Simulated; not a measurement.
# Mg₂H (doublet): PBE, BLYP, r2SCAN, B97M-V, PBE0, B3LYP, wB97M-V, B2PLYP over vertical spin and charge gaps, def2-QZVPP

Aim: run Mg₂H (doublet) with these functionals over vertical spin and charge gaps, and hold them against the top wave-function level at the same points.

Computed with an electronic-structure code, Gaussian basis. Level: def2-QZVPP, all electrons in the functionals, frozen cores in the correlation of double hybrids and RPA.

The runs, in order: PBE, BLYP, r2SCAN, B97M-V, PBE0, B3LYP, wB97M-V, B2PLYP, at charge 0, doublet; charge 0, quartet; charge 1, singlet; charge 1, triplet.

2 further runs of the same task are left out: 2 set aside as unsound or not needed.

## Step 1: The system

The geometry is a PBE0/def2-TZVP stationary point (not a proven minimum).

3 atoms, charge 0, spin multiplicity 2.

Atoms are counted from 1 here; the program's logs count them from 0.

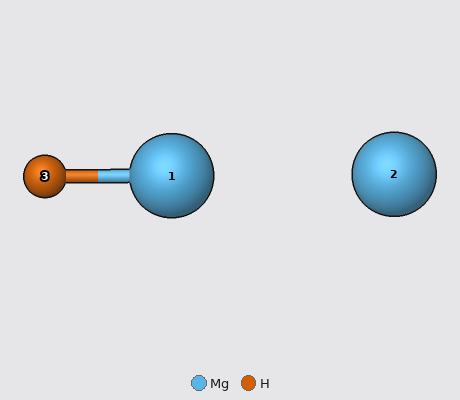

The geometry (magnesium blue, hydrogen orange); atoms are numbered from 1 in the order of the file.

No dispersion term is added; B97M-V, wB97M-V hold VV10 nonlocal correlation. B3LYP takes the VWN-RPA correlation.

The geometry shown and the zero of energy belong to the point charge 0, doublet. The yardstick, UCCSD(T), and other wave-function levels (R restricted, U unrestricted, valence and pair active spaces) come from earlier runs.

## Step 2: PBE, charge 0, doublet

Contents of in.yaml:

```yaml
crystal:
  periodic: [false, false, false]
  atoms:
    - {symbol: Mg, position_ang: [0.000000, 0.000000, 0.437459]}
    - {symbol: Mg, position_ang: [0.000000, 0.000000, -2.610772]}
    - {symbol: H, position_ang: [0.000000, 0.000000, 2.173313]}
basis:
  gaussian: {orbitals: "def2-QZVPP.json"}
magnetization: {spin_polarized: true, initial_magnetization: 1}
hamiltonian: {xc: {name: PBE}}
output: {orbitals: {seedname: orbitals}}
```

Launch:

```bash
dft run in.yaml --threads 1 --pin off --events-out ev --progress --plain --max-ram 2393MiB
```

What it wrote, shortened:

```text
Functional definition: PBE
  name "PBE"
  cite "Perdew, Burke & Ernzerhof, Phys. Rev. Lett. 77, 3865 (1996) doi:10.1103/PhysRevLett.77.3865"
  parent pbe
[...]
810 factors; their error is unknown
[...]
mean field -10897.39490308 eV, -400.4718761688 hartree, gradient 5.4e-5 eV, S^2 0.757353; 4 other end points of the search recorded, 0 dependent functions left out
reference -10897.39495266 eV, -400.4718779906 hartree; 13, 12 occupied and 143, 144 virtual orbitals, 810 factors
Total energy: -10897.39495266 eV, -400.4718779906 hartree
```

It took 6.5 s on 1 thread of Arm Neoverse V2, shared host; peak memory 0.27 GiB.

From the report: ⟨S²⟩ of the determinant 0.757 (pure doublet: 0.75).

## Step 3: PBE, charge 0, quartet

Edit in.yaml of step 2 so:

```diff
@@ -8,3 +8,3 @@
   gaussian: {orbitals: "def2-QZVPP.json"}
-magnetization: {spin_polarized: true, initial_magnetization: 1}
+magnetization: {spin_polarized: true, initial_magnetization: 3}
 hamiltonian: {xc: {name: PBE}}
```

Launched as before.

What it wrote, shortened:

```text
Functional definition: PBE
  name "PBE"
  cite "Perdew, Burke & Ernzerhof, Phys. Rev. Lett. 77, 3865 (1996) doi:10.1103/PhysRevLett.77.3865"
  parent pbe
[...]
810 factors; their error is unknown
[...]
mean field -10894.87096845 eV, -400.3791232817 hartree, gradient 8.3e-5 eV, S^2 3.752521; 3 other end points of the search recorded, 0 dependent functions left out
reference -10894.87102253 eV, -400.3791252690 hartree; 14, 11 occupied and 142, 145 virtual orbitals, 810 factors
Total energy: -10894.87102253 eV, -400.3791252690 hartree
```

Run time: 8 s. Hardware: 1 thread of Arm Neoverse V2, shared host; peak memory 0.3 GiB.

From the report: ⟨S²⟩ of the determinant 3.753 (pure quartet: 3.75).

From charge 0, doublet: +58.2 kcal/mol.

## Step 4: PBE, charge 1, singlet

Edit in.yaml of step 3 so:

```diff
@@ -8,3 +8,4 @@
   gaussian: {orbitals: "def2-QZVPP.json"}
-magnetization: {spin_polarized: true, initial_magnetization: 3}
+total_charge: 1
+magnetization: {spin_polarized: true, initial_magnetization: 0}
 hamiltonian: {xc: {name: PBE}}
```

Same command.

What it wrote, shortened:

```text
Functional definition: PBE
  name "PBE"
  cite "Perdew, Burke & Ernzerhof, Phys. Rev. Lett. 77, 3865 (1996) doi:10.1103/PhysRevLett.77.3865"
  parent pbe
[...]
810 factors; their error is unknown
[...]
mean field -10891.58828570 eV, -400.2584869158 hartree, gradient 1.7e-5 eV, S^2 0.000000; 1 other end points of the search recorded, 0 dependent functions left out
reference -10891.58833186 eV, -400.2584886122 hartree; 12, 12 occupied and 144, 144 virtual orbitals, 810 factors
Total energy: -10891.58833186 eV, -400.2584886122 hartree
```

Run time: 3.4 s. Hardware: 1 thread of Arm Neoverse V2, shared host.

From the report: ⟨S²⟩ of the determinant 0.000 (pure singlet: 0.00).

From charge 0, doublet: +133.9 kcal/mol.

## Step 5: PBE, charge 1, triplet

Edit in.yaml of step 4 so:

```diff
@@ -9,3 +9,3 @@
 total_charge: 1
-magnetization: {spin_polarized: true, initial_magnetization: 0}
+magnetization: {spin_polarized: true, initial_magnetization: 2}
 hamiltonian: {xc: {name: PBE}}
```

The command is unchanged.

What it wrote, shortened:

```text
Functional definition: PBE
  name "PBE"
  cite "Perdew, Burke & Ernzerhof, Phys. Rev. Lett. 77, 3865 (1996) doi:10.1103/PhysRevLett.77.3865"
  parent pbe
[...]
810 factors; their error is unknown
[...]
mean field -10889.67385378 eV, -400.1881328405 hartree, gradient 1.8e-5 eV, S^2 2.006073; 1 other end points of the search recorded, 0 dependent functions left out
reference -10889.67390519 eV, -400.1881347296 hartree; 13, 11 occupied and 143, 145 virtual orbitals, 810 factors
Total energy: -10889.67390519 eV, -400.1881347296 hartree
```

Run time: 4.8 s. Hardware: 1 thread of Arm Neoverse V2, shared host.

From the report: ⟨S²⟩ of the determinant 2.006 (pure triplet: 2.00).

From charge 0, doublet: +178.1 kcal/mol.

## Step 6: BLYP, charge 0, doublet

Edit in.yaml of step 5 so:

```diff
@@ -8,5 +8,3 @@
   gaussian: {orbitals: "def2-QZVPP.json"}
-total_charge: 1
-magnetization: {spin_polarized: true, initial_magnetization: 2}
-hamiltonian: {xc: {name: PBE}}
-output: {orbitals: {seedname: orbitals}}
+magnetization: {spin_polarized: true, initial_magnetization: 1}
+hamiltonian: {xc: {name: BLYP}}
```

The command is unchanged.

What it wrote, shortened:

```text
Functional definition: BLYP
  name "BLYP"
  cite "Becke, Phys. Rev. A 38, 3098 (1988) doi:10.1103/PhysRevA.38.3098"
  cite "Lee, Yang & Parr, Phys. Rev. B 37, 785 (1988) doi:10.1103/PhysRevB.37.785"
[...]
810 factors; their error is unknown
[...]
mean field -10904.53812844 eV, -400.7343848589 hartree, gradient 4.6e-5 eV, S^2 0.755853; 3 other end points of the search recorded, 0 dependent functions left out
reference -10904.53842655 eV, -400.7343958142 hartree; 13, 12 occupied and 143, 144 virtual orbitals, 810 factors
Total energy: -10904.53842655 eV, -400.7343958142 hartree
```

It took 7 s on 1 thread of Arm Neoverse V2, shared host; peak memory 0.27 GiB.

From the report: ⟨S²⟩ of the determinant 0.756 (pure doublet: 0.75).

## Step 7: BLYP, charge 0, quartet

Edit in.yaml of step 6 so:

```diff
@@ -8,3 +8,3 @@
   gaussian: {orbitals: "def2-QZVPP.json"}
-magnetization: {spin_polarized: true, initial_magnetization: 1}
+magnetization: {spin_polarized: true, initial_magnetization: 3}
 hamiltonian: {xc: {name: BLYP}}
```

Same command.

What it wrote, shortened:

```text
Functional definition: BLYP
  name "BLYP"
  cite "Becke, Phys. Rev. A 38, 3098 (1988) doi:10.1103/PhysRevA.38.3098"
  cite "Lee, Yang & Parr, Phys. Rev. B 37, 785 (1988) doi:10.1103/PhysRevB.37.785"
[...]
810 factors; their error is unknown
[...]
mean field -10901.77546567 eV, -400.6328588745 hartree, gradient 2.1e-5 eV, S^2 3.753806; 3 other end points of the search recorded, 0 dependent functions left out
reference -10901.77575961 eV, -400.6328696766 hartree; 14, 11 occupied and 142, 145 virtual orbitals, 810 factors
Total energy: -10901.77575961 eV, -400.6328696766 hartree
```

It took 8 s on 1 thread of Arm Neoverse V2, shared host; peak memory 0.3 GiB.

From the report: ⟨S²⟩ of the determinant 3.754 (pure quartet: 3.75).

From charge 0, doublet: +63.7 kcal/mol.

## Step 8: BLYP, charge 1, singlet

Edit in.yaml of step 7 so:

```diff
@@ -8,3 +8,4 @@
   gaussian: {orbitals: "def2-QZVPP.json"}
-magnetization: {spin_polarized: true, initial_magnetization: 3}
+total_charge: 1
+magnetization: {spin_polarized: true, initial_magnetization: 0}
 hamiltonian: {xc: {name: BLYP}}
```

The command is unchanged.

What it wrote, shortened:

```text
Functional definition: BLYP
  name "BLYP"
  cite "Becke, Phys. Rev. A 38, 3098 (1988) doi:10.1103/PhysRevA.38.3098"
  cite "Lee, Yang & Parr, Phys. Rev. B 37, 785 (1988) doi:10.1103/PhysRevB.37.785"
[...]
810 factors; their error is unknown
[...]
mean field -10898.88206934 eV, -400.5265285206 hartree, gradient 1.5e-5 eV, S^2 0.000000; 1 other end points of the search recorded, 0 dependent functions left out
reference -10898.88238595 eV, -400.5265401557 hartree; 12, 12 occupied and 144, 144 virtual orbitals, 810 factors
Total energy: -10898.88238595 eV, -400.5265401557 hartree
```

Wall time 5.5 s (1 thread of Arm Neoverse V2, shared host).

From the report: ⟨S²⟩ of the determinant 0.000 (pure singlet: 0.00).

From charge 0, doublet: +130.4 kcal/mol.

## Step 9: BLYP, charge 1, triplet

Edit in.yaml of step 8 so:

```diff
@@ -9,3 +9,3 @@
 total_charge: 1
-magnetization: {spin_polarized: true, initial_magnetization: 0}
+magnetization: {spin_polarized: true, initial_magnetization: 2}
 hamiltonian: {xc: {name: BLYP}}
```

The command is unchanged.

What it wrote, shortened:

```text
Functional definition: BLYP
  name "BLYP"
  cite "Becke, Phys. Rev. A 38, 3098 (1988) doi:10.1103/PhysRevA.38.3098"
  cite "Lee, Yang & Parr, Phys. Rev. B 37, 785 (1988) doi:10.1103/PhysRevB.37.785"
[...]
810 factors; their error is unknown
[...]
mean field -10896.89894077 eV, -400.4536498900 hartree, gradient 1.1e-5 eV, S^2 2.006560; 1 other end points of the search recorded, 0 dependent functions left out
reference -10896.89926274 eV, -400.4536617221 hartree; 13, 11 occupied and 143, 145 virtual orbitals, 810 factors
Total energy: -10896.89926274 eV, -400.4536617221 hartree
```

Run time: 5.5 s. Hardware: 1 thread of Arm Neoverse V2, shared host.

From the report: ⟨S²⟩ of the determinant 2.007 (pure triplet: 2.00).

From charge 0, doublet: +176.2 kcal/mol.

## Step 10: r2SCAN, charge 0, doublet

Edit in.yaml of step 9 so:

```diff
@@ -8,4 +8,3 @@
   gaussian: {orbitals: "def2-QZVPP.json"}
-total_charge: 1
-magnetization: {spin_polarized: true, initial_magnetization: 2}
-hamiltonian: {xc: {name: BLYP}}
+magnetization: {spin_polarized: true, initial_magnetization: 1}
+hamiltonian: {xc: {name: r2SCAN}}
```

Same command.

What it wrote, shortened:

```text
Functional definition: r2SCAN
  name "r2SCAN"
  cite "Furness, Kaplan, Ning, Perdew & Sun, J. Phys. Chem. Lett. 11, 8208 (2020) doi:10.1021/acs.jpclett.0c02405"
  cite "Furness, Kaplan, Ning, Perdew & Sun, J. Phys. Chem. Lett. 11, 9248 (2020) doi:10.1021/acs.jpclett.0c03077"
  parent r2scan
[...]
810 factors; their error is unknown
[...]
mean field -10902.59810130 eV, -400.6630901763 hartree, gradient 6.3e-5 eV, S^2 0.772253; 5 other end points of the search recorded, 0 dependent functions left out
reference -10902.59813164 eV, -400.6630912913 hartree; 13, 12 occupied and 143, 144 virtual orbitals, 810 factors
Total energy: -10902.59813164 eV, -400.6630912913 hartree
```

It took 19 s on 1 thread of Arm Neoverse V2, shared host; peak memory 0.33 GiB.

From the report: ⟨S²⟩ of the determinant 0.772 (pure doublet: 0.75).

## Step 11: r2SCAN, charge 0, quartet

Edit in.yaml of step 10 so:

```diff
@@ -8,3 +8,3 @@
   gaussian: {orbitals: "def2-QZVPP.json"}
-magnetization: {spin_polarized: true, initial_magnetization: 1}
+magnetization: {spin_polarized: true, initial_magnetization: 3}
 hamiltonian: {xc: {name: r2SCAN}}
```

Same command.

What it wrote, shortened:

```text
Functional definition: r2SCAN
  name "r2SCAN"
  cite "Furness, Kaplan, Ning, Perdew & Sun, J. Phys. Chem. Lett. 11, 8208 (2020) doi:10.1021/acs.jpclett.0c02405"
  cite "Furness, Kaplan, Ning, Perdew & Sun, J. Phys. Chem. Lett. 11, 9248 (2020) doi:10.1021/acs.jpclett.0c03077"
  parent r2scan
[...]
810 factors; their error is unknown
[...]
mean field -10900.31758401 eV, -400.5792827116 hartree, gradient 2.6e-5 eV, S^2 3.755455; 1 other end points of the search recorded, 0 dependent functions left out
reference -10900.31761702 eV, -400.5792839250 hartree; 14, 11 occupied and 142, 145 virtual orbitals, 810 factors
Total energy: -10900.31761702 eV, -400.5792839250 hartree
```

Run time: 9 s. Hardware: 1 thread of Arm Neoverse V2, shared host; peak memory 0.31 GiB.

From the report: ⟨S²⟩ of the determinant 3.755 (pure quartet: 3.75).

From charge 0, doublet: +52.6 kcal/mol.

## Step 12: r2SCAN, charge 1, singlet

Edit in.yaml of step 11 so:

```diff
@@ -8,3 +8,4 @@
   gaussian: {orbitals: "def2-QZVPP.json"}
-magnetization: {spin_polarized: true, initial_magnetization: 3}
+total_charge: 1
+magnetization: {spin_polarized: true, initial_magnetization: 0}
 hamiltonian: {xc: {name: r2SCAN}}
```

Same command.

What it wrote, shortened:

```text
Functional definition: r2SCAN
  name "r2SCAN"
  cite "Furness, Kaplan, Ning, Perdew & Sun, J. Phys. Chem. Lett. 11, 8208 (2020) doi:10.1021/acs.jpclett.0c02405"
  cite "Furness, Kaplan, Ning, Perdew & Sun, J. Phys. Chem. Lett. 11, 9248 (2020) doi:10.1021/acs.jpclett.0c03077"
  parent r2scan
[...]
810 factors; their error is unknown
[...]
mean field -10896.70213747 eV, -400.4464175022 hartree, gradient 2.3e-5 eV, S^2 0.000000; 1 other end points of the search recorded, 0 dependent functions left out
reference -10896.70215569 eV, -400.4464181715 hartree; 12, 12 occupied and 144, 144 virtual orbitals, 810 factors
Total energy: -10896.70215569 eV, -400.4464181715 hartree
```

Run time: 7 s. Hardware: 1 thread of Arm Neoverse V2, shared host; peak memory 0.3 GiB.

From the report: ⟨S²⟩ of the determinant 0.000 (pure singlet: 0.00).

From charge 0, doublet: +136.0 kcal/mol.

## Step 13: r2SCAN, charge 1, triplet

Edit in.yaml of step 12 so:

```diff
@@ -9,3 +9,3 @@
 total_charge: 1
-magnetization: {spin_polarized: true, initial_magnetization: 0}
+magnetization: {spin_polarized: true, initial_magnetization: 2}
 hamiltonian: {xc: {name: r2SCAN}}
```

Same command.

What it wrote, shortened:

```text
Functional definition: r2SCAN
  name "r2SCAN"
  cite "Furness, Kaplan, Ning, Perdew & Sun, J. Phys. Chem. Lett. 11, 8208 (2020) doi:10.1021/acs.jpclett.0c02405"
  cite "Furness, Kaplan, Ning, Perdew & Sun, J. Phys. Chem. Lett. 11, 9248 (2020) doi:10.1021/acs.jpclett.0c03077"
  parent r2scan
[...]
810 factors; their error is unknown
[...]
mean field -10894.98166641 eV, -400.3831913568 hartree, gradient 5.6e-5 eV, S^2 2.016892; 1 other end points of the search recorded, 0 dependent functions left out
reference -10894.98168661 eV, -400.3831920992 hartree; 13, 11 occupied and 143, 145 virtual orbitals, 810 factors
Total energy: -10894.98168661 eV, -400.3831920992 hartree
```

Wall time 9.5 s (1 thread of Arm Neoverse V2, shared host); peak memory 0.26 GiB.

From the report: ⟨S²⟩ of the determinant 2.017 (pure triplet: 2.00).

From charge 0, doublet: +175.6 kcal/mol.

(Continued in part 2 of 3.)
